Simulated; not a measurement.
Geometry relaxation, with input and output: CeTe₃ (part 1 of 2)

System: CeTe₃ (8 atoms in the cell).
Method: DFT revPBE, scalar-relativistic, plane waves, PAW, no spin polarisation.

The structure derives from an entry of the Crystallography Open Database. It belongs to a series of runs on one base structure; here: volume 31.547 Å³/atom. Figures and captions count atoms from 1; the log counts them from 0 in places.

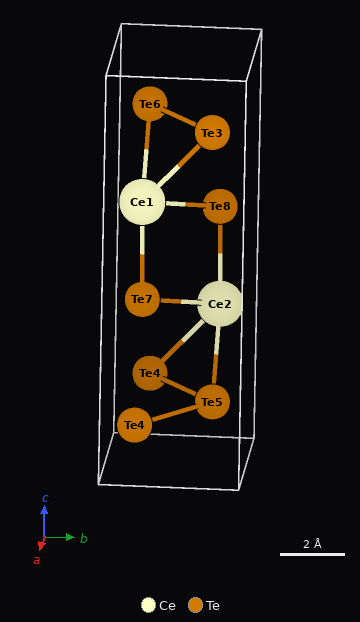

The input geometry (ball-and-stick view of the reduced cell, seen at an oblique angle; atoms are numbered from 1 in the order of the input). An atom can appear more than once, as a periodic image. Near neighbours in the periodic cell (some may lie outside the picture): Ce has 9 Te at 3.26 to 3.29 Å; Te has 2 Ce at 3.29 Å and 4 Te at 3.13 Å; Te has 5 Ce at 3.26 to 3.29 Å.

**Input file**
```yaml
crystal:
  lattice:
    - [4.4204805294, 0.0, 0.0]
    - [0.0, 12.9189960586, 2.2096385289]
    - [0.0, -12.9189960586, 2.2096385289]
  atoms:
    - { symbol: Ce, position: [0.75, 0.089299612, 0.7522877915] }
    - { symbol: Ce, position: [0.25, 0.7522877915, 0.089299612] }
    - { symbol: Te, position: [0.25, 0.9950586697, 0.8468295388] }
    - { symbol: Te, position: [0.75, 0.8468295388, 0.9950586697] }
    - { symbol: Te, position: [0.25, 0.3466920931, 0.4952495862] }
    - { symbol: Te, position: [0.75, 0.4952495862, 0.3466920931] }
    - { symbol: Te, position: [0.75, 0.2164645679, 0.6251181408] }
    - { symbol: Te, position: [0.25, 0.6251181408, 0.2164645679] }
basis:
  ecutwfc: 420
  ecutrho_ratio: 4
kpoints:
  mp_grid: { grid: [6, 6, 6] }
hamiltonian:
  xc: revpbe
scf:
  occupations: { method: gaussian, width: 0.05 }
output:
  forces: true
  stress: true
  eigenvalues: true
relax:
  f_tol: 0.01
  max_steps: 40
  cell: { stress_tol: 0.1, fix: [volume] }
```

Machine: 8 threads of Arm Neoverse V2, 24 GiB of memory available, shared host.

Launched with:
```bash
dft run input.yaml --threads 8 --pin off --max-ram 12288MiB --backend cpu --events-out ev --progress --plain --runs-dir out
```

**Log**
```
basis.fft_grid_basis auto: the FFT boxes are laid along the combinations [[1, 0, 0], [0, 1, 1], [0, 0, 1]] of the cell's own vectors, 4.420, 4.419 and 13.107 Å long. The dense box has 30×30×90 points. Along the cell's own vectors, as sized, it would have 30×90×90, 3.00 times as many. Of the 4 symmetry operations that the crystal satisfies within crystal.symmetry.tolerance (time reversal apart; of a slab, those that keep its plane) the dense box along the cell's own vectors carries 4, and the one as laid loses 2 of those. basis.fft_grid_basis: typed keeps the cell's own vectors: state it where this run's energies or levels are differenced outside the engine with another run's, or held beside a run that keeps those vectors.
band count auto-derived: 79 (N_el = 120.0; filled up to band 60; 72 by the electrons, moments and atoms)
Engine: dft, aarch64-unknown-linux-gnu
Pseudopotentials: kind: paw
Pseudopotential: Ce, paw, valence charge 12, recommended cutoff 420 eV (normal), Ce.paw
Pseudopotential: Te, paw, valence charge 16, recommended cutoff 420 eV (normal), Te.paw
Functional definition: revPBE
  parameter kappa = 1.245
  parameter beta = 0.06672455060314922
  exchange = pbe_x(kappa = kappa, mu = beta*pi^2/3)
  correlation = pbe_c(beta = beta)
Crystal: 8 atoms, lattice volume = 252.377 Å³
Basis set: ecut = 420 eV, 4983 PW (Γ), FFT grids on a1, a2+a3, a3, exchange–correlation on 60×60×180 points (8 copies of the dense FFT grid, shifted against one another)
Bands: 79, of which v1, the nominal top of the filled ones, is band 60 counted from 1 (59 counted from 0)
Symmetry: 4 space group operations
Space group: Ama2 (ITA 40), of the structure as read, at distance tolerance 6.3e-5 Å
k-points: 52 of 216 (time reversal used)
Non-local potential: Ce, projectors of the file, l = 0: 3, l = 1: 2, l = 2: 2, l = 3: 3
Non-local potential: Te, projectors of the file, l = 0: 2, l = 1: 2, l = 2: 2, l = 3: 2
PAW form: soft (Blöchl's): semilocal exchange-correlation on the pseudo side does not see the compensation charge
PAW frozen core: Ce, regenerated for the run's functional, and the local potential with it (the file was generated under x = pbe(κ = 0.804, μ = 0.2195149727645171), c = pbe(β = 0.06672455060314922))
PAW frozen core: Te, regenerated for the run's functional, and the local potential with it (the file was generated under x = pbe(κ = 0.804, μ = 0.2195149727645171), c = pbe(β = 0.06672455060314922))
PAW one-centre angular grid: Ce, 590 points (default); XC on 64 Gauss nodes
PAW one-centre angular grid: Te, 590 points (default); XC on 64 Gauss nodes
Initial density: superposition of atomic densities (neutral atoms: chi_scale 0, normalization atom), corrected by the library's trained network
Initial wavefunctions: pseudopotential atomic-orbital guess
Functional: x = revpbe(κ = 1.245, μ = 0.2195149727645171), c = pbe(β = 0.06672455060314922)
SCF iter   1: F=—  HF=-55090.344378 eV  |F-HF|=—  |Δ(HF+E_count)|=         —  Δρ=6.89e-3  dr2=8.40e-2  ethr=1.77e-3  ⟨swp⟩=6.1  Hψ=15794  notcnv=0  defer=6
preconditioner: auto → Kerker (q_TF=auto, 2.410 Å⁻¹)  [metal: Δε(μ)=0.016 eV  Ē_g=5.692 eV  σ=0.050 eV  W_gap=0.17  n_scr=66 (ndim 8)  ℏωp=15.5 eV  f_vac=0.009  D(μ)=19.58/eV (n_scr^D=240)]
SCF iter   2: F=—  HF=-55090.359679 eV  |F-HF|=—  |Δ(HF+E_count)|=   1.53e-2  Δρ=3.82e-3  dr2=2.47e-2  ethr=7.00e-5  ⟨swp⟩=3.0  Hψ=8423  notcnv=0  defer=208
SCF iter   3: F=—  HF=-55090.371905 eV  |F-HF|=—  |Δ(HF+E_count)|=   1.22e-2  Δρ=1.47e-3  dr2=5.90e-3  ethr=2.06e-5  ⟨swp⟩=2.0  Hψ=6017  notcnv=0  defer=208
SCF iter   4: F=—  HF=-55090.371196 eV  |F-HF|=—  |Δ(HF+E_count)|=   7.09e-4  Δρ=8.06e-4  dr2=4.01e-3  ethr=4.92e-6  ⟨swp⟩=2.0  Hψ=4186  notcnv=0  defer=208
SCF iter   5: F=—  HF=-55090.370998 eV  |F-HF|=—  |Δ(HF+E_count)|=   1.99e-4  Δρ=3.28e-4  dr2=2.37e-3  ethr=3.34e-6  ⟨swp⟩=1.0  Hψ=3888  notcnv=0  defer=208
SCF iter   6: F=—  HF=-55090.370965 eV  |F-HF|=—  |Δ(HF+E_count)|=   3.24e-5  Δρ=1.52e-4  dr2=6.40e-4  ethr=1.98e-6  ⟨swp⟩=1.4  Hψ=3921  notcnv=0  defer=208
SCF iter   7: F=—  HF=-55090.370949 eV  |F-HF|=—  |Δ(HF+E_count)|=   1.61e-5  Δρ=1.79e-4  dr2=1.56e-4  ethr=5.33e-7  ⟨swp⟩=2.0  Hψ=4572  notcnv=0  defer=208
SCF iter   8: F=—  HF=-55090.370964 eV  |F-HF|=—  |Δ(HF+E_count)|=   1.52e-5  Δρ=1.99e-4  dr2=7.35e-5  ethr=1.30e-7  ⟨swp⟩=2.0  Hψ=5304  notcnv=0  defer=208
SCF iter   9: F=—  HF=-55090.371029 eV  |F-HF|=—  |Δ(HF+E_count)|=   6.44e-5  Δρ=3.24e-5  dr2=6.62e-6  ethr=6.13e-8  ⟨swp⟩=2.0  Hψ=4411  notcnv=0  defer=208
SCF iter  10: F=—  HF=-55090.371029 eV  |F-HF|=—  |Δ(HF+E_count)|=   1.41e-7  Δρ=1.16e-5  dr2=5.73e-7  ethr=5.52e-9  ⟨swp⟩=3.0  Hψ=7636  notcnv=0  defer=208
SCF iter  11: F=-55090.371029 eV  HF=-55090.371029 eV  |F-HF|=3.37e-8  |Δ(HF+E_count)|=   6.50e-8  Δρ=4.37e-6  dr2=9.94e-8  ethr=8.33e-11  ⟨swp⟩=8.7  Hψ=18896  notcnv=0
SCF 1 converged in 11 iterations: F = -55090.371029 eV  dr2 = 9.94e-8
  greatest PAW one-centre occupation: 0.998 electrons in one spin orbital (limit 2), on the Te atom at site 5 (counted from 0), in its partial waves of l = 2
relax step   1: F+E_penalty+E_count = -55090.37102891 eV  Δ(F+E_penalty+E_count) = +0.000e0 eV  max|allowed force component| = 3.262e-2 eV/Å  Δτ_max = 0.0000 Å  P = +1.260 GPa  Ω = 252.377 Å³  fix = [volume]  reactions: volume +1.260 GPa  (11 SCF iters, dr2 threshold 1.00e-7 eV, accepted)
Basis set: ecut = 420 eV, 4979 PW (Γ), FFT grids on a1, a2+a3, a3, exchange–correlation on 60×60×180 points (8 copies of the dense FFT grid, shifted against one another)
Initial density: handed on by an earlier stage of this run
Initial wavefunctions: those handed on with the density
iter 1 solved again at ethr=2.02e-5 eV; its pass at ethr=3.10e-3 eV (dr2=2.42e-2 eV) is discarded
SCF iter   1: F=—  HF=-55090.377563 eV  |F-HF|=—  |Δ(HF+E_count)|=         —  Δρ=2.36e-3  dr2=2.48e-2  ethr=2.02e-5  ⟨swp⟩=1.9  Hψ=17977  notcnv=0
preconditioner: auto → LDOS  [metal: Δε(μ)=0.036 eV  Ē_g=5.686 eV  σ=0.050 eV  W_gap=0.39  n_scr=66 (ndim 8)  ℏωp=15.5 eV  f_vac=0.026  D(μ)=18.70/eV (n_scr^D=212)  β→1.0]
SCF iter   2: F=—  HF=-55090.386991 eV  |F-HF|=—  |Δ(HF+E_count)|=   9.43e-3  Δρ=2.99e-3  dr2=9.77e-2  ethr=2.02e-5  ⟨swp⟩=3.0  Hψ=9746  notcnv=0  recentre
SCF iter   3: F=—  HF=-55090.371418 eV  |F-HF|=—  |Δ(HF+E_count)|=   1.56e-2  Δρ=5.51e-4  dr2=1.02e-3  ethr=2.02e-5  ⟨swp⟩=2.9  Hψ=8530  notcnv=0
SCF iter   4: F=—  HF=-55090.371332 eV  |F-HF|=—  |Δ(HF+E_count)|=   8.56e-5  Δρ=3.63e-4  dr2=1.96e-4  ethr=8.49e-7  ⟨swp⟩=2.9  Hψ=7576  notcnv=0
SCF iter   5: F=—  HF=-55090.371268 eV  |F-HF|=—  |Δ(HF+E_count)|=   6.44e-5  Δρ=1.06e-4  dr2=1.85e-5  ethr=1.63e-7  ⟨swp⟩=2.0  Hψ=4841  notcnv=0
SCF iter   6: F=—  HF=-55090.371308 eV  |F-HF|=—  |Δ(HF+E_count)|=   4.02e-5  Δρ=2.65e-5  dr2=1.72e-6  ethr=1.54e-8  ⟨swp⟩=1.8  Hψ=4813  notcnv=0
SCF iter   7: F=—  HF=-55090.371309 eV  |F-HF|=—  |Δ(HF+E_count)|=   8.13e-7  Δρ=8.44e-6  dr2=1.53e-7  ethr=1.43e-9  ⟨swp⟩=2.0  Hψ=5577  notcnv=0
SCF iter   8: F=-55090.371309 eV  HF=-55090.371309 eV  |F-HF|=8.43e-8  |Δ(HF+E_count)|=   1.59e-8  Δρ=6.39e-6  dr2=6.59e-8  ethr=5.54e-11  ⟨swp⟩=7.8  Hψ=16348  notcnv=0
SCF 2 converged in 8 iterations: F = -55090.371309 eV  dr2 = 6.59e-8
relax step   2: F+E_penalty+E_count = -55090.37130858 eV  Δ(F+E_penalty+E_count) = -2.797e-4 eV  max|allowed force component| = 4.265e-2 eV/Å  Δτ_max = 0.0467 Å  P = +1.762 GPa  Ω = 252.377 Å³  energy of the carried Pulay correction = +1.021e-17 eV  fix = [volume]  reactions: volume +1.762 GPa  (8 SCF iters, dr2 threshold 6.65e-8 eV, accepted)
Basis set: ecut = 420 eV, 4975 PW (Γ), FFT grids on a1, a2+a3, a3, exchange–correlation on 60×60×180 points (8 copies of the dense FFT grid, shifted against one another)
iter 1 solved again at ethr=4.76e-6 eV; its pass at ethr=3.10e-3 eV (dr2=5.71e-3 eV) is discarded
SCF iter   1: F=—  HF=-55090.374400 eV  |F-HF|=—  |Δ(HF+E_count)|=         —  Δρ=1.17e-3  dr2=6.06e-3  ethr=4.76e-6  ⟨swp⟩=2.4  Hψ=16646  notcnv=0
preconditioner: auto → LDOS  [metal: Δε(μ)=0.029 eV  Ē_g=5.674 eV  σ=0.050 eV  W_gap=0.32  n_scr=66 (ndim 8)  ℏωp=15.5 eV  f_vac=0.015  D(μ)=19.15/eV (n_scr^D=216)  β→1.0]
SCF iter   2: F=—  HF=-55090.376621 eV  |F-HF|=—  |Δ(HF+E_count)|=   2.22e-3  Δρ=1.46e-3  dr2=2.28e-2  ethr=4.76e-6  ⟨swp⟩=3.0  Hψ=9101  notcnv=0  recentre
SCF iter   3: F=—  HF=-55090.372921 eV  |F-HF|=—  |Δ(HF+E_count)|=   3.70e-3  Δρ=2.70e-4  dr2=2.40e-4  ethr=4.76e-6  ⟨swp⟩=2.3  Hψ=7941  notcnv=0
SCF iter   4: F=—  HF=-55090.372905 eV  |F-HF|=—  |Δ(HF+E_count)|=   1.58e-5  Δρ=1.79e-4  dr2=5.58e-5  ethr=2.00e-7  ⟨swp⟩=2.0  Hψ=6506  notcnv=0
SCF iter   5: F=—  HF=-55090.372974 eV  |F-HF|=—  |Δ(HF+E_count)|=   6.80e-5  Δρ=5.12e-5  dr2=4.89e-6  ethr=4.65e-8  ⟨swp⟩=2.0  Hψ=4666  notcnv=0
SCF iter   6: F=—  HF=-55090.372973 eV  |F-HF|=—  |Δ(HF+E_count)|=   1.62e-7  Δρ=9.79e-6  dr2=2.13e-7  ethr=4.08e-9  ⟨swp⟩=1.9  Hψ=4903  notcnv=0
SCF iter   7: F=-55090.372974 eV  HF=-55090.372974 eV  |F-HF|=3.63e-8  |Δ(HF+E_count)|=   2.00e-7  Δρ=5.08e-6  dr2=3.65e-8  ethr=9.47e-11  ⟨swp⟩=7.8  Hψ=17540  notcnv=0
SCF 3 converged in 7 iterations: F = -55090.372974 eV  dr2 = 3.65e-8
  greatest PAW one-centre occupation: 0.998 electrons in one spin orbital (limit 2), on the Te atom at site 4 (counted from 0), in its partial waves of l = 2
relax step   3: F+E_penalty+E_count = -55090.37297352 eV  Δ(F+E_penalty+E_count) = -1.665e-3 eV  max|allowed force component| = 1.856e-3 eV/Å  Δτ_max = 0.0231 Å  P = +1.526 GPa  Ω = 252.377 Å³  energy of the carried Pulay correction = +2.042e-17 eV  fix = [volume]  reactions: volume +1.526 GPa  (7 SCF iters, dr2 threshold 1.14e-7 eV, accepted)
Initial wavefunctions: pseudopotential atomic-orbital guess (no wavefunctions were taken with the density)
iter 1 solved again at ethr=6.19e-7 eV; its pass at ethr=3.10e-3 eV (dr2=7.42e-4 eV) is discarded
SCF iter   1: F=—  HF=-55090.372766 eV  |F-HF|=—  |Δ(HF+E_count)|=         —  Δρ=4.63e-5  dr2=1.62e-7  ethr=6.19e-7  ⟨swp⟩=3.3  Hψ=25980  notcnv=0
eigensolver tolerance schedule: the retry pair's looser diagonalisation over-reported the residual by 4583.54 of it (diagonalisation noise at 10.75 of the residual, at the tolerance the schedule requests for it); recorded, not acted on — ethr = c·dr2/N_el stays at c = 1.0e-1
preconditioner: auto → LDOS  [metal: Δε(μ)=0.032 eV  Ē_g=5.673 eV  σ=0.050 eV  W_gap=0.34  n_scr=66 (ndim 8)  ℏωp=15.5 eV  f_vac=0.015  D(μ)=19.12/eV (n_scr^D=216)  β→1.0]
SCF iter   2: F=—  HF=-55090.372970 eV  |F-HF|=—  |Δ(HF+E_count)|=   2.04e-4  Δρ=1.40e-5  dr2=2.36e-7  ethr=1.35e-10  ⟨swp⟩=3.3  Hψ=9959  notcnv=0
SCF iter   3: F=—  HF=-55090.372970 eV  |F-HF|=—  |Δ(HF+E_count)|=   6.32e-8  Δρ=9.92e-6  dr2=1.15e-7  ethr=1.35e-10  ⟨swp⟩=3.0  Hψ=8322  notcnv=0
SCF iter   4: F=—  HF=-55090.372970 eV  |F-HF|=—  |Δ(HF+E_count)|=   4.98e-8  Δρ=2.00e-6  dr2=9.23e-9  ethr=9.58e-11  ⟨swp⟩=1.9  Hψ=4174  notcnv=0
SCF iter   5: F=—  HF=-55090.372970 eV  |F-HF|=—  |Δ(HF+E_count)|=   1.48e-9  Δρ=5.94e-7  dr2=8.00e-10  ethr=7.69e-12  ⟨swp⟩=2.0  Hψ=4795  notcnv=0
SCF iter   6: F=-55090.372970 eV  HF=-55090.372970 eV  |F-HF|=2.18e-10  |Δ(HF+E_count)|=  2.18e-11  Δρ=2.74e-7  dr2=2.57e-10  ethr=1.00e-12  ⟨swp⟩=6.3  Hψ=15605  notcnv=0
SCF 4 converged in 6 iterations: F = -55090.372970 eV  dr2 = 2.57e-10
relax step   4: F+E_penalty+E_count = -55090.37296970 eV  Δ(F+E_penalty+E_count) = +3.817e-6 eV  max|allowed force component| = 1.850e-3 eV/Å  Δτ_max = 0.0000 Å  P = +1.526 GPa  Ω = 252.377 Å³  fix = [volume]  reactions: volume +1.526 GPa  stress off target by 2.02e-2 GPa on what of the cell is left free  SCF on the basis re-selected at this cell (its energy is not comparable with the rows above)  (6 SCF iters)
```

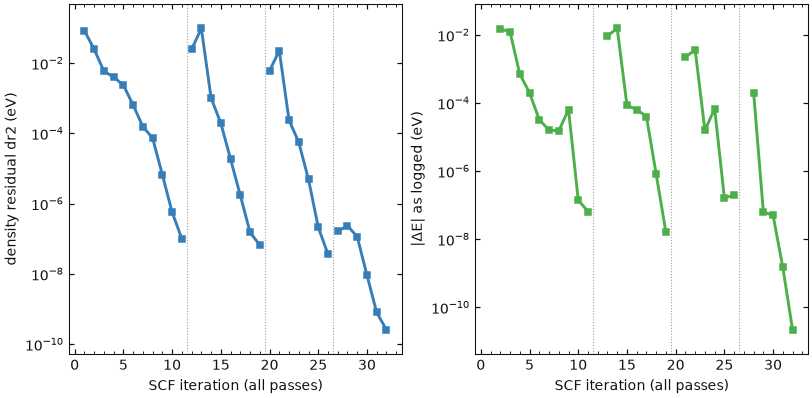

Convergence of the self-consistent field: density residual dr2 and size of the energy change against the SCF iteration. The dotted lines part the SCF passes of the relaxation: geometry steps, rejected trials and re-solves on a re-selected basis. The passes take 11, 8, 7 and 6 iterations.

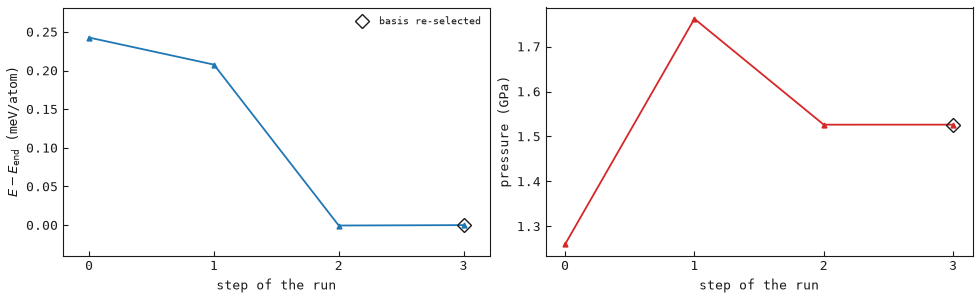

Progress of the relaxation, step by step (the first geometry is step 0 here and step 1 in the log).

The revPBE fixed-volume relaxation behind this (8 atoms in its input) took 63 s (wall time) on 8 threads of Arm Neoverse V2. The machine was shared with other jobs. The program was a development build.
